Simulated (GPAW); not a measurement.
# Quasiparticle gap of ZnGeP2 (I-42d) in GPAW

How does a plane-wave GW calculation on ZnGeP2 (I-42d) run from the first input to the gap?

Main program and level: GPAW 26.7.0; PBE and many-body steps on it, plane waves.

The database entry behind the starting cell differs from later determinations by our own check (c about 0.5 % long), so it need not match the best structure at ambient conditions.

## (1) The structure

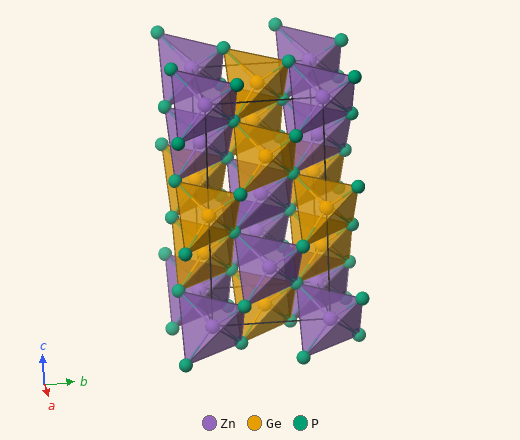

The cell as given, slightly off an axis (zinc purple, germanium orange, phosphorus teal). This picture shows the conventional cell, with its axes. Some periodic images of atoms are drawn too.

The cell and positions come from the Crystallography Open Database and are kept as given unless a step says otherwise.

## (2) Ground state

This step: GPAW 26.7.0; DFT, PBE, plane waves, PAW.

The ground-state density comes first.

The input, run.py:

```python
import json
import numpy as np
from gpaw.mpi import world
from ase import Atoms
from gpaw import GPAW, PW, FermiDirac

atoms = Atoms(['Zn', 'Zn', 'Ge', 'Ge', 'P', 'P', 'P', 'P'],
    cell=[[-2.7300000000, 2.7300000000, 5.3800000000],
      [2.7300000000, -2.7300000000, 5.3800000000],
      [2.7300000000, 2.7300000000, -5.3800000000]],
    scaled_positions=[[0.0000000000, 0.0000000000, 0.0000000000],
      [0.7500000000, 0.2500000000, 0.5000000000],
      [0.5000000000, 0.5000000000, 0.0000000000],
      [0.2500000000, 0.7500000000, 0.5000000000],
      [0.3750000000, 0.3890000000, 0.5140000000],
      [0.6110000000, 0.1250000000, 0.9860000000],
      [0.8750000000, 0.8610000000, 0.4860000000],
      [0.1390000000, 0.6250000000, 0.0140000000]],
    pbc=(True, True, True))
calc = GPAW(mode=PW(600),
    xc='PBE',
    kpts={'size': (6, 6, 6), 'gamma': True},
    occupations=FermiDirac(0.001),
    nbands=-10,
    convergence={'density': 1e-6, 'bands': -3},
    maxiter=100,
    txt='gs.txt')
atoms.calc = calc
res = {'energy': atoms.get_potential_energy()}
kpts = calc.get_ibz_k_points()
res['kpts'] = kpts
res['eigenvalues'] = [calc.get_eigenvalues(kpt=k) for k in range(len(kpts))]
res['n_electrons'] = calc.get_number_of_electrons()
calc.write('gs.gpw')

if world.rank == 0:
    with open('result.json', 'w') as f:
        json.dump(res, f, default=lambda x: x.tolist())
```

Launch:

```console
$ mpirun -n 4 gpaw python run.py
```

Numbers of over 12 decimals in the logs are rounded to 6 here.

The program printed:

```text
__  _  _
 | _ |_)|_||  |
 |__||  | ||/\| - 26.7.0

Input parameters:
  mode=PW(ecut=600.0),
  convergence={'density': 1e-06, 'bands': -3},
  kpts=MonkhorstPack(size=(6, 6, 6), gamma=True),
  maxiter=100,
  nbands=-10,
  occupations=Occupations(name='fermi-dirac', width=0.001, fixmagmom=False),
  xc=XC(name='PBE')
  [... matrices ...]
Diagonalizing LCAO Hamiltonian
Converting LCAO to pw mode

            P

        Ge

          Zn
           P   Ge
             P

              P
        Zn

Atoms  # Å, Bohr magnetons
|   | symbol |        x |         y |         z |    initial magnetic moments |
| 0 |     Zn | 0.000000 |  0.000000 |  0.000000 | ( 0.0000,  0.0000,  0.0000) |
| 1 |     Zn | 0.000000 |  2.730000 |  2.690000 | ( 0.0000,  0.0000,  0.0000) |
| 2 |     Ge | 0.000000 |  0.000000 |  5.380000 | ( 0.0000,  0.0000,  0.0000) |
| 3 |     Ge | 2.730000 |  0.000000 |  2.690000 | ( 0.0000,  0.0000,  0.0000) |
| 4 |      P | 1.441440 |  1.365000 |  1.345000 | ( 0.0000,  0.0000,  0.0000) |
| 5 |      P | 1.365000 |  4.018560 | -1.345000 | ( 0.0000,  0.0000,  0.0000) |
| 6 |      P | 1.288560 |  1.365000 |  6.725000 | ( 0.0000,  0.0000,  0.0000) |
| 7 |      P | 1.365000 | -1.288560 |  4.035000 | ( 0.0000,  0.0000,  0.0000) |

Unit cell  # Å
| periodic |         x |         y |         z |  lengths |     angles |
|      yes | -2.730000 |  2.730000 |  5.380000 | 6.621948 | 131.305557 |
|      yes |  2.730000 | -2.730000 |  5.380000 | 6.621948 | 131.305557 |
|      yes |  2.730000 |  2.730000 | -5.380000 | 6.621948 |  71.328061 |

Number of symmetries: 4
Symmetry operations  # r_c * U_cc + t_c -> r_c
|   | kind |            matrix            |
| 0 |  E   |  1, 0, 0,  0, 1, 0,  0, 0, 1 |
| 1 |  C2  |  0, 1, 0,  1, 0, 0, -1,-1,-1 |
| 2 |  S4  |  0, 0, 1, -1,-1,-1,  0, 1, 0 |
| 3 |  S4  | -1,-1,-1,  0, 0, 1,  1, 0, 0 |

BZ-sampling:
  Number of BZ points: 216
  Number of IBZ points: 36

  Monkhorst-Pack size: [6, 6, 6]
  Monkhorst-Pack shift: [0.083333, 0.083333, 0.083333]

K-points  # in reciprocal-cell coordinates
|     |                                coordinates |     weight |
|   0 | (  0.00000000,   0.00000000,   0.00000000) | 0.00462963 |
|   1 | (  0.16666667,  -0.16666667,   0.00000000) | 0.01851852 |
|   2 | (  0.16666667,  -0.16666667,   0.16666667) | 0.01851852 |
|   3 | (  0.16666667,   0.00000000,   0.00000000) | 0.03703704 |
|   4 | (  0.16666667,   0.16666667,  -0.16666667) | 0.00925926 |
|   5 | (  0.33333333,  -0.33333333,  -0.16666667) | 0.01851852 |
|   6 | (  0.33333333,  -0.33333333,   0.00000000) | 0.01851852 |
|   7 | (  0.33333333,  -0.33333333,   0.16666667) | 0.01851852 |
|   8 | (  0.33333333,  -0.33333333,   0.33333333) | 0.01851852 |
|   9 | (  0.33333333,  -0.16666667,  -0.16666667) | 0.03703704 |
| ... |                                            |            |
|  35 | (  0.50000000,   0.50000000,   0.50000000) | 0.00462963 |

Plane wave coefficients: 5378
Cutoff: 600.0 eV

Spin-components: 1 (collinear spins)
Bands:           36
Projectors:      42
Spin-degeneracy: 2
Datatype:        complex128

  Storage: CPU
  Wave functions: 110_916_864 bytes (27_729_216 per core)
  Projectors: 101_673_792 bytes (25_418_448 per core)
  [... matrices ...]
Parallelization:
  kpt:    4
  domain: 1
  band:   1

Density:
  Valence electrons: 52.0
  Components: 1
  Grid points: [40 40 40]
  Charge: 0.0  # |e|

Potential:
  Grid points: [40 40 40]

species:
  Zn:
    name:    Zinc
    Z:       30.0
    valence: 12
    core:    18
    charge:  0.0  # [|e|]
    compensation charges:
      type: gauss
      rc: 0.37  # [Å]
      lmax: 2
    cutoffs:
      filter: 2.14  # [Å]
      core: 2.28  # [Å]
    projectors
    | kind |    occ | energy [eV] | rcut [Å] |
    |   4s |  2.000 |      -5.977 |    1.286 |
    |   4p |  0.000 |      -1.117 |    1.270 |
    |   3d | 10.000 |     -10.142 |    1.180 |
    |    s |        |      21.234 |    1.286 |
    |    p |        |      26.095 |    1.270 |
    |    d |        |      17.070 |    1.180 |

    Using partial waves for Zn as LCAO basis

  Ge:
    name:    Germanium
    Z:       32.0
    valence: 4
    core:    28
    charge:  0.0  # [|e|]
    compensation charges:
      type: gauss
      rc: 0.32  # [Å]
      lmax: 2
    cutoffs:
      filter: 1.77  # [Å]
      core: 3.42  # [Å]
    projectors
    | kind |    occ | energy [eV] | rcut [Å] |
    |   4s |  2.000 |     -11.726 |    1.005 |
    |   4p |  2.000 |      -3.896 |    1.005 |
    |    s |        |      15.485 |    1.005 |
    |    p |        |      23.315 |    1.005 |
    |    d |        |       0.000 |    1.005 |

    Using partial waves for Ge as LCAO basis

  P:
    name:    Phosphorus
    Z:       15.0
    valence: 5
    core:    10
    charge:  0.0  # [|e|]
    compensation charges:
      type: gauss
      rc: 0.30  # [Å]
      lmax: 2
    cutoffs:
      filter: 1.69  # [Å]
      core: 1.81  # [Å]
    projectors
    | kind |    occ | energy [eV] | rcut [Å] |
    |   3s |  2.000 |     -13.968 |    0.953 |
    |   3p |  3.000 |      -5.506 |    0.953 |
    |    s |        |      13.244 |    0.953 |
    |    p |        |      21.705 |    0.953 |
    |    d |        |       0.000 |    0.953 |

    Using partial waves for P as LCAO basis

Reference energy: -249129.583646  # eV

eigensolver:
  PPCG
  Converge bands: -3
  niter=2

density mixing:
  MSR1-Mixer
  Pratt-step length: 0.05
  Maximum mixing coefficient: 0.75
  Old densities: 10
  SVD Regularization: 0.005
  Good broyden scale: 1.0
  Trust region scale: 1.0
  Backstep threshold: 4.0
  History deletion threshold: 6.0
  Fourier metric: weight=20.0, sigma=0.015

occupation numbers:
  Fermi-Dirac:
    width: 0.0010  # eV

poisson solver:
  ecut: 4800.0  # eV

xc functional:
  name: PBE with 2 nearest neighbor stencil

Initialization done in: 5.431 s

convergence criteria:
- Maximum integral of absolute [dens]ity change: 1e-06 electrons / valence electron
- Maximum [total energy] change in last 3 cyles: 0.0005 eV / valence electron
- Maximum integral of absolute [eigenst]ate change: 4e-08 eV^2 / valence electron
maximum number of iterations: 100

SCF iterations
|iter     |     time |      energy | eigst |  dens |
|iter:   1|  |  -35.389310 | +1.36 |       |
|iter:   2|  |  -35.249587 | +0.85 | -1.04 |
|iter:   3|  |  -34.583591 | +0.29 | -1.08 |
|iter:   4|  |  -34.532987 | -0.12 | -1.52 |
|iter:   5|  |  -34.522965 | -0.39 | -2.19 |
|iter:   6|  |  -34.524437c| -0.69 | -2.46 |
|iter:   7|  |  -34.524516c| -0.83 | -3.23 |
|iter:   8|  |  -34.524520c| -1.06 | -3.88 |
|iter:   9|  |  -34.524520c| -1.18 | -4.73 |
|iter:  10|  |  -34.524520c| -1.38 | -5.06 |
|iter:  11|  |  -34.524520c| -1.48 | -5.63 |
|iter:  12|  |  -34.524520c| -1.65 | -6.21c|
|iter:  13|  |  -34.524520c| -1.74 | -6.79c|
|iter:  14|  |  -34.524520c| -1.91 | -7.41c|
|iter:  15|  |  -34.524520c| -1.99 | -8.15c|
|iter:  16|  |  -34.524520c| -2.14 | -8.46c|
|iter:  17|  |  -34.524520c| -2.22 | -8.85c|
|iter:  18|  |  -34.524520c| -2.38 | -9.29c|
|iter:  19|  |  -34.524520c| -2.45 | -9.82c|
|iter:  20|  |  -34.524520c| -2.60 |-10.22c|
|iter:  21|  |  -34.524520c| -2.68 |-10.66c|
|iter:  22|  |  -34.524520c| -2.81 |-11.32c|
|iter:  23|  |  -34.524520c| -2.91 |-11.75c|
|iter:  24|  |  -34.524520c| -3.01 |-11.96c|
|iter:  25|  |  -34.524520c| -3.09 |-12.30c|
|iter:  26|  |  -34.524520c| -3.22 |-12.41c|
|iter:  27|  |  -34.524520c| -3.29 |-12.61c|
|iter:  28|  |  -34.524520c| -3.38 |-12.69c|
|iter:  29|  |  -34.524520c| -3.49 |-12.81c|
[...]
|iter:  55|  |  -34.524520c| -5.44 |-14.41c|
|iter:  56|  |  -34.524520c| -5.51 |-14.96c|
|iter:  57|  |  -34.524520c| -5.58 |-14.63c|
|iter:  58|  |  -34.524520c| -5.64 |-15.12c|
|iter:  59|  |  -34.524520c| -5.70 |-14.80c|
[... further lines of this kind ...]
|iter:  82|  |  -34.524520c| -7.41c|-15.18c|

Converged in 82 steps
SCF loop duration: 261.119 s (3.184 s/step)
Energy contributions relative to reference atoms: (reference = -249129.583646)
  [... matrices ...]
Energy contributions:
  Kinetic:          57.875565
  Coulomb:         -50.328478
  Zero:             -0.114856
  External:          0.000000
  Xc:              -41.956751
  Entropy:          -0.000000
  Spinorbit:         0.000000
  ----------------------------
  Free energy:     -34.524520
  Extrapolated:    -34.524520

dipole moment: (-14.476165, -13.733996, 7.192486)  # |e|*Ang

Fermi level: 5.697
Eigenvalues  # (at kpt = [0.000, 0.000, 0.000])
| band index |      eig [eV] | occ [0-2] |
|          0 |        -8.029 |     2.000 |
|        ... |               |           |
|         18 |         0.906 |     2.000 |
|         19 |         1.239 |     2.000 |
|         20 |         1.700 |     2.000 |
|         21 |         2.826 |     2.000 |
|         22 |         2.826 |     2.000 |
|         23 |         5.136 |     2.000 |
|         24 |         5.136 |     2.000 |
|         25 |         5.193 |     2.000 |
|         26 |         6.701 |     0.000 |
[...]
|         30 |         8.429 |     0.000 |
|         31 |         8.641 |     0.000 |
|         32 |         9.988 |     0.000 |
|         33 |        10.006 |     0.000 |
|        ... |               |           |
|         35 |        10.134 |     0.000 |

Gap: 1.402 eV
Transition (v -> c):
  (s=0, k=0, n=25, [0.00, 0.00, 0.00]) -> (s=0, k=32, n=26, [0.50, 0.50, 0.00])
Direct/indirect transitions are different
Direct gap: 1.508 eV
Transition at: (s=0, k=0, n=25, [0.00, 0.00, 0.00])
# Writing to gs.gpw (mode='')
  [... matrices ...]
```

Wall time 4.5 min (4 MPI ranks of Intel Xeon Platinum 8375C at 2.90GHz (Ice Lake), shared host); peak memory 1.2 GiB.

This step gave:

- total energy: -34.52 eV
- gap: 1.402 eV
- k of the valence top: 0, 0, 0
- k of the conduction bottom: 0.5, 0.5, 0
- least direct gap: 1.508 eV

The gap is indirect, with the least direct gap 0.11 eV higher.

## (3) Bands along the symmetry lines

The cheap functional maps the bands first; the places of the edges decide which points the dearer methods must see.

The input, run.py:

```python
import json
import numpy as np
from gpaw.mpi import world
from gpaw import GPAW

path = [[0.000000, 0.000000, 0.000000],
    [0.000000, 0.000000, 0.062500],
    [0.000000, 0.000000, 0.125000],
    [0.000000, 0.000000, 0.187500],
    [0.000000, 0.000000, 0.250000],
    [0.000000, 0.000000, 0.312500],
    [0.000000, 0.000000, 0.375000],
    [0.000000, 0.000000, 0.437500],
    [0.000000, 0.000000, 0.500000],
    [0.031250, 0.031250, 0.468750],
    [0.062500, 0.062500, 0.437500],
    [0.093750, 0.093750, 0.406250],
    [0.125000, 0.125000, 0.375000],
    [0.156250, 0.156250, 0.343750],
    [0.187500, 0.187500, 0.312500],
    [0.218750, 0.218750, 0.281250],
    [0.250000, 0.250000, 0.250000],
    [0.218750, 0.281250, 0.218750],
    [0.187500, 0.312500, 0.187500],
    [0.156250, 0.343750, 0.156250],
    [0.125000, 0.375000, 0.125000],
    [0.093750, 0.406250, 0.093750],
    [0.062500, 0.437500, 0.062500],
    [0.031250, 0.468750, 0.031250],
    [0.000000, 0.500000, 0.000000],
    [0.000000, 0.437500, 0.000000],
    [0.000000, 0.375000, 0.000000],
    [0.000000, 0.312500, 0.000000],
    [0.000000, 0.250000, 0.000000],
    [0.000000, 0.187500, 0.000000],
    [0.000000, 0.125000, 0.000000],
    [0.000000, 0.062500, 0.000000],
    [0.000000, 0.000000, 0.000000],
    [0.062500, 0.062500, -0.062500],
    [0.125000, 0.125000, -0.125000],
    [0.187500, 0.187500, -0.187500],
    [0.250000, 0.250000, -0.250000],
    [0.312500, 0.312500, -0.312500],
    [0.375000, 0.375000, -0.375000],
    [0.437500, 0.437500, -0.437500],
    [0.500000, 0.500000, -0.500000],
    [0.476797, 0.523203, -0.476797],
    [0.453593, 0.546407, -0.453593],
    [0.430390, 0.569610, -0.430390],
    [0.407186, 0.592814, -0.407186],
    [0.383983, 0.616017, -0.383983],
    [0.360779, 0.639221, -0.360779],
    [0.337576, 0.662424, -0.337576],
    [0.314373, 0.685627, -0.314373],
    [-0.314373, 0.314373, 0.314373],
    [-0.275076, 0.275076, 0.275076],
    [-0.235779, 0.235779, 0.235779],
    [-0.196483, 0.196483, 0.196483],
    [-0.157186, 0.157186, 0.157186],
    [-0.117890, 0.117890, 0.117890],
    [-0.078593, 0.078593, 0.078593],
    [-0.039297, 0.039297, 0.039297],
    [0.000000, 0.000000, 0.000000],
    [0.000000, 0.000000, 0.500000],
    [-0.016093, 0.016093, 0.500000],
    [-0.032186, 0.032186, 0.500000],
    [-0.048279, 0.048279, 0.500000],
    [-0.064373, 0.064373, 0.500000],
    [-0.080466, 0.080466, 0.500000],
    [-0.096559, 0.096559, 0.500000],
    [-0.112652, 0.112652, 0.500000],
    [-0.128745, 0.128745, 0.500000],
    [0.500000, 0.500000, -0.128745],
    [0.500000, 0.500000, -0.175152],
    [0.500000, 0.500000, -0.221559],
    [0.500000, 0.500000, -0.267966],
    [0.500000, 0.500000, -0.314373],
    [0.500000, 0.500000, -0.360779],
    [0.500000, 0.500000, -0.407186],
    [0.500000, 0.500000, -0.453593],
    [0.500000, 0.500000, -0.500000]]
calc = GPAW('gs.gpw').fixed_density(kpts=path,
    symmetry='off',
    nbands=36,
    convergence={'bands': 32},
    txt='bands.txt')
res = {}
kpts = calc.get_ibz_k_points()
res['kpts'] = kpts
res['eigenvalues'] = [calc.get_eigenvalues(kpt=k) for k in range(len(kpts))]
res['n_electrons'] = calc.get_number_of_electrons()

if world.rank == 0:
    with open('result.json', 'w') as f:
        json.dump(res, f, default=lambda x: x.tolist())
```

Launch:

```console
$ mpirun -n 4 gpaw python run.py
```

The program printed:

```text
Diagonalizing LCAO Hamiltonian
Converting LCAO to pw mode
convergence criteria:
- Maximum integral of absolute [eigenst]ate change: 4e-08 eV^2 / valence electron
maximum number of iterations: 100

SCF iterations
|iter     |     time |      energy | eigst |  dens |
|iter:   1|  |             | +1.14 |       |
|iter:   2|  |             | +0.40 |       |
|iter:   3|  |             | -0.06 |       |
[...]
|iter:  23|  |             | -7.08 |       |
|iter:  24|  |             | -7.34 |       |
|iter:  25|  |             | -7.86c|       |
SCF steps: 25
  __  _  _
 | _ |_)|_||  |
 |__||  | ||/\| - 26.7.0

Input parameters:
  mode=PW(ecut=600.0),
  convergence={'bands': 32},
  gpts=array([40, 40, 40]),
  kpts=KPoints(kpts=array([[ 0.      ,  0.      ,  0.      ],
         [ 0.      ,  0.      ,  0.0625  ],
         [ 0.      ,  0.      ,  0.125   ],
         [ 0.      ,  0.      ,  0.1875  ],
[...]
[ 0.476797,  0.523203, -0.476797],
         [ 0.453593,  0.546407, -0.453593],
[...]
[ 0.407186,  0.592814, -0.407186],
         [ 0.383983,  0.616017, -0.383983],
         [ 0.360779,  0.639221, -0.360779],
         [ 0.337576,  0.662424, -0.337576],
         [ 0.314373,  0.685627, -0.314373],
         [-0.314373,  0.314373,  0.314373],
         [-0.275076,  0.275076,  0.275076],
         [-0.235779,  0.235779,  0.235779],
         [-0.196483,  0.196483,  0.196483],
         [-0.157186,  0.157186,  0.157186],
         [-0.11789 ,  0.11789 ,  0.11789 ],
         [-0.078593,  0.078593,  0.078593],
         [-0.039297,  0.039297,  0.039297],
         [ 0.      ,  0.      ,  0.      ],
         [ 0.      ,  0.      ,  0.5     ],
         [-0.016093,  0.016093,  0.5     ],
         [-0.032186,  0.032186,  0.5     ],
         [-0.048279,  0.048279,  0.5     ],
[...]
[-0.112652,  0.112652,  0.5     ],
         [-0.128745,  0.128745,  0.5     ],
         [ 0.5     ,  0.5     , -0.128745],
         [ 0.5     ,  0.5     , -0.175152],
         [ 0.5     ,  0.5     , -0.221559],
[...]
[ 0.5     ,  0.5     , -0.407186],
         [ 0.5     ,  0.5     , -0.453593],
         [ 0.5     ,  0.5     , -0.5     ]])),
  maxiter=100,
  nbands=36,
  occupations=Occupations(name='fermi-dirac', width=0.001, fixmagmom=False),
  parallel={},
  symmetry=Symmetry(point_group=False, time_reversal=False),
  xc=XC(name='PBE')
  [... matrices ...]
timing:  # [seconds]
  Total: 0.044  # ━━━━━━━━━━━━━━━━━━━━━━━━━━━━━━━━━━━━━━━━━━━━━━━━━━━━━━━━━━━
```

Run time: 2.4 min. Hardware: 4 MPI ranks; peak memory 1.5 GiB; 9.6 min of CPU time.

Numbers from this step:

- gap: 1.342 eV
- k of the valence top: 0, 0, 0
- k of the conduction bottom: 0.4304, 0.5696, -0.4304
- least direct gap: 1.508 eV

The gap is 1.342 eV, −0.059 eV from the run before at this level.

The electronic bands at the labelled points (eV, zero at the top of the highest filled band):

```csv
point,band 23,band 24,band 25,band 26,band 27,band 28,band 29,band 30
Γ,-2.37,-0.06,-0.06,0.00,1.51,1.51,1.84,3.24
X,-1.09,-1.09,-0.66,-0.66,1.40,1.40,3.14,3.14
P,-1.07,-1.07,-0.99,-0.99,2.07,2.07,2.89,2.89
N,-2.29,-1.76,-1.52,-0.86,2.46,2.61,2.92,4.05
Γ,-2.37,-0.06,-0.06,0.00,1.51,1.51,1.84,3.24
M,-1.87,-1.87,-1.19,-1.19,1.47,1.47,1.62,1.62
S,-2.23,-2.01,-1.10,-0.72,1.55,2.62,2.72,3.14
jump to S0,-2.23,-2.01,-1.10,-0.72,1.55,2.62,2.72,3.14
Γ,-2.37,-0.06,-0.06,0.00,1.51,1.51,1.84,3.24
jump to X,-1.09,-1.09,-0.66,-0.66,1.40,1.40,3.14,3.14
R,-1.19,-1.19,-0.99,-0.99,1.77,1.77,3.58,3.58
jump to G,-1.19,-1.19,-0.99,-0.99,1.77,1.77,3.58,3.58
M,-1.87,-1.87,-1.19,-1.19,1.47,1.47,1.62,1.62
```

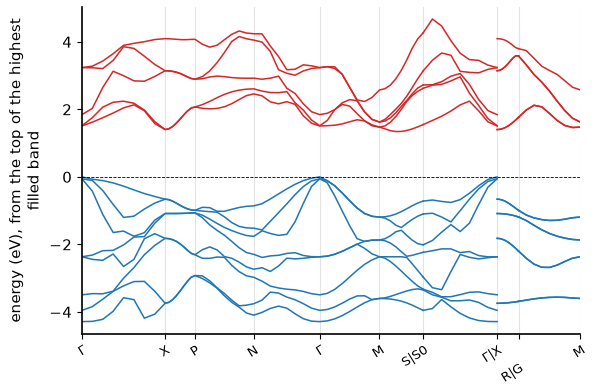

Electronic bands along the path; lines of filled and empty bands in two colours.

## (4) Empty states on the mesh, 4×4×4 mesh, 374 bands

The sums over transitions need many empty states on a uniform mesh; this step solves for them.

The input, run.py:

```python
import json
import numpy as np
from gpaw.mpi import world
from gpaw import GPAW

calc = GPAW('gs.gpw').fixed_density(kpts={'size': (4, 4, 4), 'gamma': True},
    nbands=436,
    convergence={'bands': 374},
    txt='nscf.txt')
calc.write('full.gpw', mode='all')
res = {}
kpts = calc.get_ibz_k_points()
res['kpts'] = kpts
res['eigenvalues'] = [calc.get_eigenvalues(kpt=k) for k in range(len(kpts))]
res['n_electrons'] = calc.get_number_of_electrons()

if world.rank == 0:
    with open('result.json', 'w') as f:
        json.dump(res, f, default=lambda x: x.tolist())
```

Launch:

```console
$ mpirun -n 4 gpaw python run.py
```

The program printed:

```text
Diagonalizing LCAO Hamiltonian
Converting LCAO to pw mode
convergence criteria:
- Maximum integral of absolute [eigenst]ate change: 4e-08 eV^2 / valence electron
maximum number of iterations: 100

SCF iterations
|iter     |     time |      energy | eigst |  dens |
|iter:   1|  |             | +4.73 |       |
|iter:   2|  |             | +3.55 |       |
|iter:   3|  |             | +2.48 |       |
[...]
|iter:  18|  |             | -7.11 |       |
|iter:  19|  |             | -7.34 |       |
|iter:  20|  |             | -7.59c|       |
SCF steps: 20
  __  _  _
 | _ |_)|_||  |
 |__||  | ||/\| - 26.7.0

Input parameters:
  mode=PW(ecut=600.0),
  convergence={'bands': 374},
  gpts=array([40, 40, 40]),
  kpts=MonkhorstPack(size=(4, 4, 4), gamma=True),
  maxiter=100,
  nbands=436,
  occupations=Occupations(name='fermi-dirac', width=0.001, fixmagmom=False),
  parallel={},
  xc=XC(name='PBE')
# Writing to full.gpw (mode='all')
  [... matrices ...]

timing:  # [seconds]
  Total: 0.448  # ━━━━━━━━━━━━━━━━━━━━━━━━━━━━━━━━━━━━━━━━━━━━━━━━━━━━━━━━━━━
```

Wall time 7.5 min (4 MPI ranks); peak memory 2.2 GiB; 30 min of CPU time.

Numbers from this step:

```yaml
gap: 1.402 eV
k_of_the_valence_top: 0, 0, 0
k_of_the_conduction_bottom: 0.5, 0.5, 0
least_direct_gap: 1.508 eV
k_points_computed: 14
lowest_point_of_the_top_converged_band_above_the_valence_top: 87.5017 eV
```

On this mesh the gap is 1.402 eV.

(Continued in part 2 of 2.)

[Paths, hosts, dates, memory and timing lines, banners, echoed tables and standing remarks are left out of the program output.]

[Logs are printed without paths, hosts, clocks, repeated set-up lines and the standing remarks that a program may print on its own settings, such as how far it seeks lower states.]

[Runs of the session that timed out or met a known fault of the program may be left out.]

[Hosts, paths, dates, database ids (printed as entryN), source tags and the programs' standing remarks are cut or masked in the printed files.]
